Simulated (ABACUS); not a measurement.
The ABACUS input:

INPUT:
```
INPUT_PARAMETERS
suffix              AlN
calculation         nscf
basis_type          pw
pseudo_dir          ./
symmetry            -1
dft_functional      MGGA_X_MS2+GGA_C_REGTPSS
ecutwfc             97.0
pseudo_rcut         10
nspin               1
nbands              26
ks_solver           dav
smearing_method     fd
smearing_sigma      0.00367493
scf_thr             1e-08
scf_nmax            100
mixing_type         broyden
mixing_beta         0.7
mixing_tau          1
init_chg            file
pw_diag_thr         1e-07
out_band            1
kpar                4
```

STRU:
```
ATOMIC_SPECIES
Al 26.9815 Al_ONCV_PBE-1.2.upf
N 14.0070 N_ONCV_PBE-1.2.upf

LATTICE_CONSTANT
1.8897261246

LATTICE_VECTORS
3.1130000000 0.0000000000 0.0000000000
-1.5565000000 2.6959370820 0.0000000000
0.0000000000 0.0000000000 4.9810000000

ATOMIC_POSITIONS
Direct

Al
0.0
2
0.6666666667 0.3333333333 0.5000000000 1 1 1
0.3333333333 0.6666666667 0.0000000000 1 1 1

N
0.0
2
0.6666666667 0.3333333333 0.8800000000 1 1 1
0.3333333333 0.6666666667 0.3800000000 1 1 1
```

KPT:
```
K_POINTS
12
Line
0.00000000 0.00000000 0.00000000 10 // G
0.50000000 0.00000000 0.00000000 10 // M
0.33333333 0.33333333 0.00000000 10 // K
0.00000000 0.00000000 0.00000000 10 // G
0.00000000 0.00000000 0.50000000 10 // A
0.50000000 0.00000000 0.50000000 10 // L
0.33333333 0.33333333 0.50000000 10 // H
0.00000000 0.00000000 0.50000000 1 // A
0.50000000 0.00000000 0.50000000 10 // L
0.50000000 0.00000000 0.00000000 1 // M
0.33333333 0.33333333 0.00000000 10 // K
0.33333333 0.33333333 0.50000000 1 // H
```

System: wurtzite AlN, space group P6_3mc (No. 186), 4 atoms in the cell.

Level of theory: MS2, SG15 ONCV 1.2 PBE, no spin polarisation, no spin-orbit coupling, 1320 eV cutoff, Fermi-Dirac smearing of 0.05 eV; code ABACUS 3.10.1.

What will the band structure look like? The path is Γ–M–K–Γ–A–L–H–A|L–M|K–H.

The bands leave a gap. The gap along this path is 5.26 eV and direct: both edges lie at Γ. The top valence level at Γ is a single band, not degenerate (spin aside). The top valence band spans 2.5 eV and the lowest conduction band 2.9 eV. The direct gaps are 8.21 eV at A, 8.01 eV at K and 7.47 eV at L.

The density is read from an earlier self-consistent run, whose mesh may be coarse. The potentials were made for another functional.

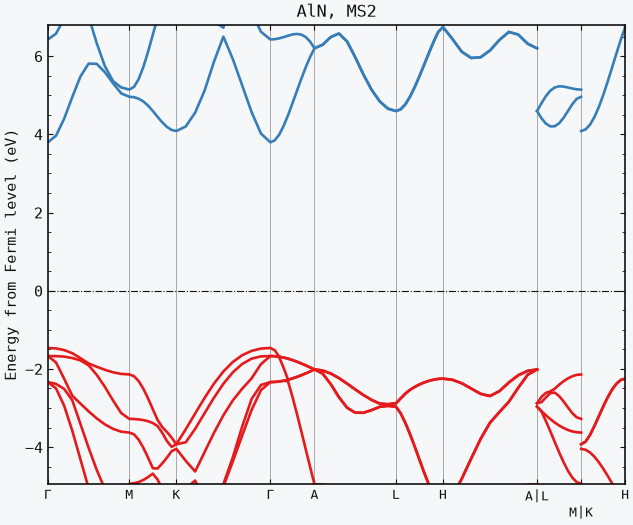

Band structure. Energies are counted from the Fermi level.

Cost: a run of the ABACUS calculation behind this (4 atoms in its input, one SCF iteration) took 51 s of wall time on 4 MPI ranks of Intel Xeon Platinum 8488C (Sapphire Rapids). Launch command: `OMP_NUM_THREADS=1 mpirun -np 4 abacus > log`. The host was shared with other jobs.
